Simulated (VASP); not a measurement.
# Which magnetic order does SmS take?, part 2 of 3

Wanted: the lowest of several collinear orders of SmS. The start is a cell from a database of measured crystal structures.

VASP 6.6.1, plane waves and PAW; the level of theory is named at each step.

Still holding for the runs below: The k-mesh is coarse for a metal. DFT+U on an f shell has many metastable occupations, and no search among them was made.

So far, largest spin moment in the PAW sphere (μB): step 2 (magnetic order, 2 atoms, start order ferro) 5.57.

The database entry behind the starting cell differs from later determinations by our own check (inexact against later determinations), so it need not match the best structure at ambient conditions.

## 3. Magnetic order, 4 atoms, start order antiferro q=(0,0,1/2)

This step: PBE, DFT+U (Sm f 6 eV), spin-polarised, from moments of both signs; plane waves and PAW (Sm, S) (VASP 6.6.1).

System of this step: SmS. The structure is cubic, space group Fm-3m (No. 225). Conventional cell: a = 5.880 Å, b = 5.880 Å, c = 5.880 Å, α = 90.00°, β = 90.00°, γ = 90.00°. Sm has 6 S at 2.94 Å nearest. Nearest to S lie 6 Sm at 2.94 Å. Farther neighbours and most contacts between anions are not listed.

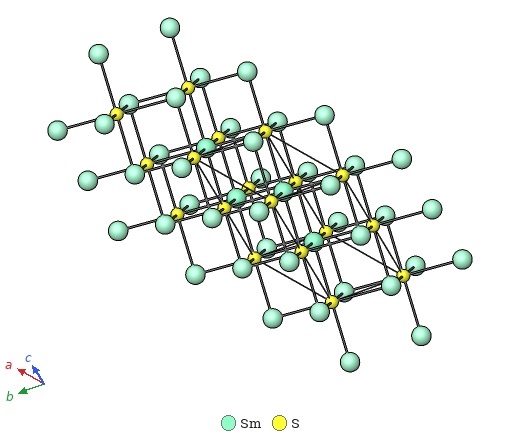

The cell of this step (samarium green, sulfur yellow). 2×1×1 cells are drawn. Some periodic images of atoms are drawn too.

The input, INCAR:

```
SYSTEM = SmS
PREC = Accurate
ENCUT = 410
EDIFF = 1E-06
NELM = 150
ISMEAR = -1
SIGMA = 0.1
LREAL = .FALSE.
ALGO = Normal
GGA = PE
NBANDS = 33
ISPIN = 2
MAGMOM = 5 -5 0 0
LDAU = .TRUE.
LDAUTYPE = 2
LDAUL = 3 -1
LDAUU = 6 0
LDAUJ = 0 0
LDAUPRINT = 1
LASPH = .TRUE.
LMAXMIX = 6
AMIX = 0.2
BMIX = 1E-04
AMIX_MAG = 0.8
BMIX_MAG = 1E-04
LORBIT = 11
LWAVE = .FALSE.
LCHARG = .TRUE.
KPAR = 4
```

The input, POSCAR:

```
SmS
1.0
    0.0000000000      2.9400000000      2.9400000000
    2.9400000000      0.0000000000      2.9400000000
    5.8800000000      5.8800000000      0.0000000000
Sm S
2 2
Direct
    0.5000000000      0.5000000000      0.2500000000
    0.5000000000      0.5000000000      0.7500000000
    0.0000000000      0.0000000000      0.0000000000
    0.0000000000      0.0000000000      0.5000000000
```

The input, KPOINTS:

```
Automatic mesh
0
Gamma
8 8 4
0 0 0
```

PAW data sets: Sm and S (PBE family, release 64).

Started as:

```bash
> mpirun -np 4 vasp_std
```

What it wrote:

```text
[banner, memory and clock lines left out]
running    4 mpi-ranks, on    1 nodes
 distrk:  each k-point on    1 cores,    4 groups
 distr:  one band on    1 cores,    1 groups

 POSCAR found type information on POSCAR SmS
 POSCAR found :  2 types and       4 ions
 LDA part: xc-table for (Slater+PW92), standard interpolation
|                                                                             |
|           W    W    AA    RRRRR   N    N  II  N    N   GGGG   !!!           |
|           W    W   A  A   R    R  NN   N  II  NN   N  G    G  !!!           |
|           W    W  A    A  R    R  N N  N  II  N N  N  G       !!!           |
|           W WW W  AAAAAA  RRRRR   N  N N  II  N  N N  G  GGG   !            |
|           WW  WW  A    A  R   R   N   NN  II  N   NN  G    G                |
|           W    W  A    A  R    R  N    N  II  N    N   GGGG   !!!           |
|                                                                             |
|     Your reciprocal lattice and k-lattice belong to different lattice       |
|     classes:                                                                |
|                                                                             |
|        The reciprocal lattice is rhombohedral (trigonal),                   |
|        whereas your k-lattice is body-centered cubic.                       |
|                                                                             |
|     Results are often still useful ...                                      |
|                                                                             |

 POSCAR, INCAR and KPOINTS ok, starting setup
 FFT: planning ... GRIDC
 FFT: planning ... GRID_SOFT
 FFT: planning ... GRID
 WAVECAR not read
 entering main loop
       N       E                     dE             d eps       ncg     rms          rms(c)
DAV:   1     0.369849407010E+03    0.36985E+03   -0.13352E+04  6124   0.394E+03
DAV:   2     0.709132800432E+02   -0.29894E+03   -0.26226E+03  6389   0.412E+02
DAV:   3    -0.692088472204E+01   -0.77834E+02   -0.75448E+02  7317   0.219E+02
DAV:   4    -0.170073415381E+02   -0.10086E+02   -0.99841E+01  8669   0.708E+01
DAV:   5    -0.183110074477E+02   -0.13037E+01   -0.12985E+01  8847   0.243E+01    0.445E+01
DAV:   6    -0.293227893844E+02   -0.11012E+02   -0.10723E+01  8590   0.423E+01    0.299E+01
DAV:   7    -0.296143752053E+02   -0.29159E+00   -0.42752E+00  8486   0.432E+01    0.219E+01
DAV:   8    -0.304861342824E+02   -0.87176E+00   -0.24234E+00  9216   0.165E+01    0.168E+01
DAV:   9    -0.310993543003E+02   -0.61322E+00   -0.90324E-01  8144   0.201E+01    0.115E+01
DAV:  10    -0.316038084788E+02   -0.50445E+00   -0.99577E-01  8638   0.262E+01    0.794E+00
DAV:  11    -0.319322330876E+02   -0.32842E+00   -0.92642E-01  8240   0.524E+01    0.703E+00
DAV:  12    -0.320448961800E+02   -0.11266E+00   -0.59118E-01  8428   0.273E+01    0.468E+00
DAV:  13    -0.320887905628E+02   -0.43894E-01   -0.21213E-01  9208   0.139E+01    0.314E+00
DAV:  14    -0.320992687201E+02   -0.10478E-01   -0.64493E-02  8152   0.113E+00    0.361E+00
DAV:  15    -0.321011869784E+02   -0.19183E-02   -0.14157E-02  9104   0.172E+00    0.342E+00
DAV:  16    -0.320965035037E+02    0.46835E-02   -0.76291E-03  9152   0.317E+00    0.393E+00
DAV:  17    -0.320861171495E+02    0.10386E-01   -0.69496E-03  7920   0.502E+00    0.411E+00
DAV:  18    -0.320871390295E+02   -0.10219E-02   -0.40338E-03  7352   0.375E-01    0.379E+00
DAV:  19    -0.320672869190E+02    0.19852E-01   -0.84650E-02  8944   0.656E+00    0.432E+00
DAV:  20    -0.321055672683E+02   -0.38280E-01   -0.94180E-02  8704   0.407E+00    0.220E+00
DAV:  21    -0.321076755195E+02   -0.21083E-02   -0.13444E-02  7400   0.623E+00    0.142E+00
DAV:  22    -0.321106165675E+02   -0.29410E-02   -0.56880E-03  8808   0.367E+00    0.101E+00
DAV:  23    -0.321123210519E+02   -0.17045E-02   -0.59865E-03  8064   0.379E+00    0.517E-01
DAV:  24    -0.321133817859E+02   -0.10607E-02   -0.31317E-03  9240   0.154E+00    0.486E-01
DAV:  25    -0.321140893923E+02   -0.70761E-03   -0.11395E-03  9016   0.103E+00    0.504E-01
DAV:  26    -0.321141122663E+02   -0.22874E-04   -0.56624E-04  8920   0.763E-01    0.513E-01
DAV:  27    -0.321142952202E+02   -0.18295E-03   -0.27457E-04  9152   0.293E-01    0.422E-01
DAV:  28    -0.321143010876E+02   -0.58674E-05   -0.20006E-04  8320   0.437E-02    0.467E-01
DAV:  29    -0.321143761832E+02   -0.75096E-04   -0.36125E-05  8936   0.209E-01    0.457E-01
DAV:  30    -0.321144503271E+02   -0.74144E-04   -0.74308E-06  5088   0.110E-01    0.476E-01
[...]
DAV:  36    -0.321179978655E+02   -0.36264E-03   -0.14378E-04  8732   0.107E+00    0.660E-01
DAV:  37    -0.321185915839E+02   -0.59372E-03   -0.61107E-04  8678   0.241E+00    0.762E-01
DAV:  38    -0.321188760119E+02   -0.28443E-03   -0.43368E-04  9216   0.125E+00    0.782E-01
DAV:  39    -0.321190438637E+02   -0.16785E-03   -0.24312E-04  9240   0.841E-01    0.826E-01
DAV:  40    -0.321191448921E+02   -0.10103E-03   -0.12996E-04  9054   0.881E-01    0.875E-01
DAV:  41    -0.321191973268E+02   -0.52435E-04   -0.13341E-04  9184   0.601E-01    0.922E-01
DAV:  42    -0.321192271567E+02   -0.29830E-04   -0.71957E-05  8880   0.216E-01    0.951E-01
DAV:  43    -0.321192420821E+02   -0.14925E-04   -0.39379E-05  7496   0.884E-02    0.960E-01
DAV:  44    -0.321192529770E+02   -0.10895E-04   -0.10171E-05  4800   0.281E-01    0.973E-01
DAV:  45    -0.321192602986E+02   -0.73216E-05   -0.55568E-06  5326   0.942E-02    0.973E-01
DAV:  46    -0.321192673510E+02   -0.70524E-05   -0.35947E-05  7208   0.555E-02    0.987E-01
DAV:  47    -0.321192664684E+02    0.88260E-06   -0.52066E-07  3488   0.380E-02
   1 F= -.32119266E+02 E0= -.32007570E+02  d E =-.223392E+00  mag=    -0.0000
```

Elapsed: 2.6 min, on 4 MPI ranks of AMD EPYC 9R45, shared host; peak memory 1.3 GiB; 10 min of CPU time.

Parts of OUTCAR (step 3):

```text
  LATTYP: Found a trigonal (rhomboedric) cell.
 ALAT       =     7.2014998438
 COS(alpha) =     0.8333333333

 Subroutine GETGRP returns: Found 12 space group operations
 (whereof 12 operations were pure point group operations)

The static configuration has the point symmetry D_3d.

 Found     35 irreducible k-points:

   k-points           NKPTS =     35   k-points in BZ     NKDIM =     35   number of bands    NBANDS=     33

   dimension x,y,z NGX =    28 NGY =   28 NGZ =   56
   dimension x,y,z NGXF=    56 NGYF=   56 NGZF=  112

   ENCUT  =  410.0 eV  30.13 Ry    5.49 a.u.   6.86  6.86 13.73*2*pi/ulx,y,z

   NELECT =      44.0000    total number of electrons

atom =   1  type =  1  l = 3

 onsite density matrix

spin component  1

  0.6799 -0.0005 -0.2049  0.1108  0.0922  0.1058 -0.2528
 -0.0005  0.9840 -0.0004 -0.0007 -0.0004  0.0000  0.0005
 -0.2049 -0.0004  0.7857  0.2361 -0.0401  0.0573 -0.0922
  0.1108 -0.0007  0.2361  0.5212  0.2361 -0.0000 -0.1108
  0.0922 -0.0004 -0.0401  0.2361  0.7857 -0.0573  0.2049
  0.1058  0.0000  0.0573 -0.0000 -0.0573  0.9444  0.1058
 -0.2528  0.0005 -0.0922 -0.1108  0.2049  0.1058  0.6799

spin component  2

  0.0030 -0.0001  0.0012  0.0000 -0.0000 -0.0001 -0.0001
 -0.0001  0.0005 -0.0001 -0.0001 -0.0001  0.0000  0.0001
  0.0012 -0.0001  0.0023  0.0000  0.0001  0.0001  0.0000
  0.0000 -0.0001  0.0000  0.0039  0.0000 -0.0000 -0.0000
 -0.0000 -0.0001  0.0001  0.0000  0.0023 -0.0001 -0.0012
 -0.0001  0.0000  0.0001 -0.0000 -0.0001  0.0014 -0.0001
 -0.0001  0.0001  0.0000 -0.0000 -0.0012 -0.0001  0.0030

 occupancies and eigenvectors

  o =  0.0005  v =  0.0000  0.0000  0.0000  0.0000  0.0000  0.0000  0.0000 -0.0262 -0.9983 -0.0203 -0.0332 -0.0203 -0.0000  0.0262      0.0000  0.0000  0.0000  0.0000  0.0000  0.0000  0.0000  0.0000  0.0000  0.0000  0.0000  0.0000  0.0000  0.0000
  o =  0.0011  v =  0.0000  0.0000  0.0000  0.0000  0.0000  0.0000  0.0000 -0.3536  0.0000  0.4564  0.0000 -0.4564 -0.5774 -0.3536      0.0000  0.0000  0.0000  0.0000  0.0000  0.0000  0.0000  0.0000  0.0000  0.0000  0.0000  0.0000  0.0000  0.0000
  o =  0.0015  v =  0.0000  0.0000  0.0000  0.0000  0.0000  0.0000  0.0000 -0.4855 -0.0000  0.6283  0.0027  0.1814  0.5618  0.1451      0.0000  0.0000  0.0000  0.0000  0.0000  0.0000  0.0000  0.0000  0.0000  0.0000  0.0000  0.0000  0.0000  0.0000
  o =  0.0015  v =  0.0000  0.0000  0.0000  0.0000  0.0000  0.0000  0.0000  0.1194  0.0000 -0.1482 -0.0026 -0.6195  0.5925 -0.4785      0.0000  0.0000  0.0000  0.0000  0.0000  0.0000  0.0000  0.0000  0.0000  0.0000  0.0000  0.0000  0.0000  0.0000
  o =  0.0039  v =  0.0000  0.0000  0.0000  0.0000  0.0000  0.0000  0.0000 -0.6422 -0.0000 -0.4979  0.4755  0.2037  0.0031 -0.2686      0.0000  0.0000  0.0000  0.0000  0.0000  0.0000  0.0000  0.0000  0.0000  0.0000  0.0000  0.0000  0.0000  0.0000
  o =  0.0039  v =  0.0000  0.0000  0.0000  0.0000  0.0000  0.0000  0.0000  0.0655  0.0000  0.0460  0.6637 -0.4566 -0.0022  0.5870      0.0000  0.0000  0.0000  0.0000  0.0000  0.0000  0.0000  0.0000  0.0000  0.0000  0.0000  0.0000  0.0000  0.0000
  o =  0.0040  v =  0.0000  0.0000  0.0000  0.0000  0.0000  0.0000  0.0000  0.4557 -0.0575  0.3530  0.5764  0.3530 -0.0000 -0.4557      0.0000  0.0000  0.0000  0.0000  0.0000  0.0000  0.0000  0.0000  0.0000  0.0000  0.0000  0.0000  0.0000  0.0000
  o =  0.2283  v =  0.5988  0.0000  0.4973 -0.4665 -0.0230 -0.1857  0.3761  0.0000  0.0000  0.0000  0.0000  0.0000  0.0000  0.0000      0.0000  0.0000  0.0000  0.0000  0.0000  0.0000  0.0000  0.0000  0.0000  0.0000  0.0000  0.0000  0.0000  0.0000
  o =  0.2283  v = -0.2115 -0.0000  0.1268 -0.6289  0.5127  0.1378 -0.5117  0.0000  0.0000  0.0000  0.0000  0.0000  0.0000  0.0000      0.0000  0.0000  0.0000  0.0000  0.0000  0.0000  0.0000  0.0000  0.0000  0.0000  0.0000  0.0000  0.0000  0.0000
  o =  0.9834  v = -0.3536 -0.0000  0.4564 -0.0000 -0.4564 -0.5774 -0.3536  0.0000  0.0000  0.0000  0.0000  0.0000  0.0000  0.0000      0.0000  0.0000  0.0000  0.0000  0.0000  0.0000  0.0000  0.0000  0.0000  0.0000  0.0000  0.0000  0.0000  0.0000
  o =  0.9834  v = -0.2132 -0.8843 -0.1651 -0.2696 -0.1651  0.0000  0.2132  0.0000  0.0000  0.0000  0.0000  0.0000  0.0000  0.0000      0.0000  0.0000  0.0000  0.0000  0.0000  0.0000  0.0000  0.0000  0.0000  0.0000  0.0000  0.0000  0.0000  0.0000
  o =  0.9856  v =  0.1698  0.0000 -0.5077 -0.0409  0.3430 -0.7707 -0.0095  0.0000  0.0000  0.0000  0.0000  0.0000  0.0000  0.0000      0.0000  0.0000  0.0000  0.0000  0.0000  0.0000  0.0000  0.0000  0.0000  0.0000  0.0000  0.0000  0.0000  0.0000
  o =  0.9856  v =  0.4843 -0.0000 -0.3815 -0.2276 -0.5344  0.1385 -0.5131  0.0000  0.0000  0.0000  0.0000  0.0000  0.0000  0.0000      0.0000  0.0000  0.0000  0.0000  0.0000  0.0000  0.0000  0.0000  0.0000  0.0000  0.0000  0.0000  0.0000  0.0000
  o =  0.9862  v =  0.4036 -0.4670  0.3126  0.5105  0.3126 -0.0000 -0.4036  0.0000  0.0000  0.0000  0.0000  0.0000  0.0000  0.0000      0.0000  0.0000  0.0000  0.0000  0.0000  0.0000  0.0000  0.0000  0.0000  0.0000  0.0000  0.0000  0.0000  0.0000

atom =   2  type =  1  l = 3

 onsite density matrix

spin component  1

spin component  2

 occupancies and eigenvectors

[...]
o =  0.0039  v = -0.2244  0.0000 -0.1783  0.8054 -0.3200 -0.0006  0.4084  0.0000  0.0000  0.0000  0.0000  0.0000  0.0000  0.0000      0.0000  0.0000  0.0000  0.0000  0.0000  0.0000  0.0000  0.0000  0.0000  0.0000  0.0000  0.0000  0.0000  0.0000
  o =  0.0040  v = -0.4557  0.0575 -0.3530 -0.5764 -0.3530  0.0000  0.4557  0.0000  0.0000  0.0000  0.0000  0.0000  0.0000  0.0000      0.0000  0.0000  0.0000  0.0000  0.0000  0.0000  0.0000  0.0000  0.0000  0.0000  0.0000  0.0000  0.0000  0.0000
  o =  0.2283  v =  0.0000  0.0000  0.0000  0.0000  0.0000  0.0000  0.0000  0.6287  0.0000  0.3821 -0.1224 -0.2577 -0.2284  0.5703      0.0000  0.0000  0.0000  0.0000  0.0000  0.0000  0.0000  0.0000  0.0000  0.0000  0.0000  0.0000  0.0000  0.0000
  o =  0.2283  v =  0.0000  0.0000  0.0000  0.0000  0.0000  0.0000  0.0000 -0.0898 -0.0000 -0.3426  0.7735 -0.4438 -0.0361  0.2795      0.0000  0.0000  0.0000  0.0000  0.0000  0.0000  0.0000  0.0000  0.0000  0.0000  0.0000  0.0000  0.0000  0.0000
  o =  0.9834  v =  0.0000  0.0000  0.0000  0.0000  0.0000  0.0000  0.0000 -0.3536 -0.0000  0.4564 -0.0000 -0.4564 -0.5774 -0.3536      0.0000  0.0000  0.0000  0.0000  0.0000  0.0000  0.0000  0.0000  0.0000  0.0000  0.0000  0.0000  0.0000  0.0000
  o =  0.9834  v =  0.0000  0.0000  0.0000  0.0000  0.0000  0.0000  0.0000 -0.2132 -0.8843 -0.1651 -0.2696 -0.1651  0.0000  0.2132      0.0000  0.0000  0.0000  0.0000  0.0000  0.0000  0.0000  0.0000  0.0000  0.0000  0.0000  0.0000  0.0000  0.0000
  o =  0.9856  v =  0.0000  0.0000  0.0000  0.0000  0.0000  0.0000  0.0000  0.0061 -0.0000 -0.3591  0.0340  0.4959 -0.7746  0.1551      0.0000  0.0000  0.0000  0.0000  0.0000  0.0000  0.0000  0.0000  0.0000  0.0000  0.0000  0.0000  0.0000  0.0000
  o =  0.9856  v =  0.0000  0.0000  0.0000  0.0000  0.0000  0.0000  0.0000 -0.5132 -0.0000  0.5238  0.2287  0.3967  0.1151  0.4892      0.0000  0.0000  0.0000  0.0000  0.0000  0.0000  0.0000  0.0000  0.0000  0.0000  0.0000  0.0000  0.0000  0.0000
  o =  0.9862  v =  0.0000  0.0000  0.0000  0.0000  0.0000  0.0000  0.0000  0.4036 -0.4670  0.3126  0.5105  0.3126  0.0000 -0.4036      0.0000  0.0000  0.0000  0.0000  0.0000  0.0000  0.0000  0.0000  0.0000  0.0000  0.0000  0.0000  0.0000  0.0000

 E-fermi :   5.2014

 spin component 1
 k-point     1 :       0.0000    0.0000    0.0000
  band No.  band energies     occupation
    ...
     17       0.9442      1.00000
     18       1.0404      1.00000
     19       2.0379      1.00000
     20       2.0379      1.00000
     21       2.3515      1.00000
     22       5.5345      0.03452
     23       5.5348      0.03442
     24       5.7360      0.00475
     25       5.7842      0.00294
     26       5.7842      0.00293
    ...

 k-point     2 :       0.1250    0.0000    0.0000
  band No.  band energies     occupation
    ...
     17       0.9406      1.00000
     18       1.0735      1.00000
     19       1.4795      1.00000
     20       1.7669      1.00000
     21       2.0298      1.00000
     22       5.3839      0.13887
     23       5.4496      0.07715
     24       5.8831      0.00109
     25       5.9995      0.00034
     26       6.0893      0.00014
    ...

 k-point     3 :       0.2500    0.0000    0.0000
  band No.  band energies     occupation
    ...
     17       0.9159      1.00000
     18       0.9821      1.00000
     19       1.2474      1.00000
     20       1.2788      1.00000
     21       1.4749      1.00000
     22       5.2918      0.28834
     23       5.3769      0.14746
     24       5.4103      0.11017
     25       6.2478      0.00003
     26       6.8119      0.00000
    ...

 k-point     4 :       0.3750    0.0000    0.0000
  band No.  band energies     occupation
    ...
     18       0.8937      1.00000
     19       1.0626      1.00000
     20       1.4767      1.00000
     21       1.6056      1.00000
     22       4.3091      0.99987
     23       5.2852      0.30209
     24       5.4223      0.09896
     25       6.8755      0.00000
     26       7.7941      0.00000
     27       7.8020      0.00000
    ...

  Total       -2.0646337     -2.0646337     -2.0646337      0.1822259     -0.1822259     -0.1822259
  in kB      -32.5425527    -32.5425527    -32.5425527      2.8722268     -2.8722268     -2.8722268
  external PRESSURE =     -32.5425527 kB  Pullay stress =       0.0000000 kB

  energy-cutoff  :      410.00
  volume of cell :      101.65
      direct lattice vectors                 reciprocal lattice vectors
     0.000000000  2.940000000  2.940000000    -0.170068027  0.170068027  0.170068027
     2.940000000  0.000000000  2.940000000     0.170068027 -0.170068027  0.170068027
     5.880000000  5.880000000  0.000000000     0.085034014  0.085034014 -0.085034014

 POSITION                                       TOTAL-FORCE (eV/Angst)
 -----------------------------------------------------------------------------------
      2.94000      2.94000      2.94000        -0.000000     -0.000000      0.000000
      5.88000      5.88000      2.94000        -0.000000     -0.000000     -0.000000
      0.00000      0.00000      0.00000         0.000000      0.000000     -0.000000
      2.94000      2.94000      0.00000         0.000000      0.000000     -0.000000
 -----------------------------------------------------------------------------------
    total drift:                                0.000000      0.000000      0.000000

  FREE ENERGIE OF THE ION-ELECTRON SYSTEM (eV)
  ---------------------------------------------------
  free  energy   TOTEN  =       -32.1192664684 eV

  energy  without entropy=      -31.8958744271  energy(sigma->0) =      -32.00757045

 total charge
# of ion       s       p       d       f       tot
--------------------------------------------------
    1        2.021   5.658   0.449   5.389  13.517
    2        2.021   5.658   0.449   5.389  13.517
    3        1.316   2.430   0.000   0.000   3.746
    4        1.316   2.430   0.000   0.000   3.746
--------------------------------------------------
tot          6.674  16.175   0.898  10.779  34.527

 magnetization (x)
# of ion       s       p       d       f       tot
--------------------------------------------------
    1       -0.019  -0.095   0.095   5.357   5.338
    2        0.019   0.095  -0.095  -5.357  -5.338
    3        0.000   0.000   0.000   0.000   0.000
    4        0.000   0.000   0.000   0.000   0.000
--------------------------------------------------
tot          0.000   0.000   0.000   0.000   0.000

[... 6 further parts left out ...]
```

The magnetic state follows from one typed start and may not be the lowest.

This step gave:

| Quantity | Value |
| --- | --- |
| electronic cycles | 47 |
| electrons | 44 |
| free energy (TOTEN) | -32.12 eV |
| energy at zero smearing | -32.01 eV |
| Fermi energy | 5.201 eV |

(Part 2 of 3 ends here.)

[Lines on the potential files, build, host, timing and source positions are cut from VASP's logs without a mark.]

[Logs are printed without paths, hosts, clocks, repeated set-up lines and the standing remarks that a program may print on its own settings, such as how far it seeks lower states.]

[Hosts, paths, dates, database ids (printed as entryN), source tags and the programs' standing remarks are cut or masked in the printed files.]

[Runs that stopped without an error message from VASP are left out.]

[In band tables of VASP the shares of atoms and orbitals are scaled to a sum of 1 inside the atoms' spheres.]
